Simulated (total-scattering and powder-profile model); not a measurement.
# Lines and peaks in the powder pattern of CdCO₃

Otavite (CdCO₃) in the trigonal space group R3̄c; a = 4.920 Å and c = 16.298 Å. The scan is simulated, not measured: kinematic lines for Cu Kα₁ and Kα₂ radiation, an instrument's peak width, crystallites of 100 nm, a background and counting noise; each point is the mean of eight steps.

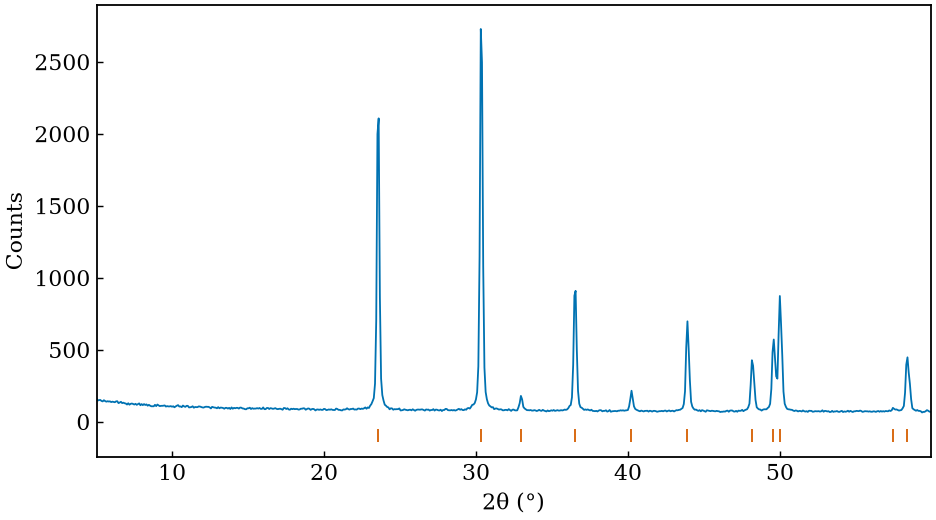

The ticks mark the lines that reach 0.4 % of the strongest; all ten that reach 3 % of the strongest form maxima of their own. The highest peak, at 30.34°, is (104) with d = 2.945 Å. Kα₂ sets a second peak of half the height beside each line, 0.16° higher for (122) at 58.4°, where a line is 0.17° wide. Between the peaks the scan holds about 72 counts, which scatter by about 3 by chance, so lines under some 0.3 % of the highest peak are lost in noise.
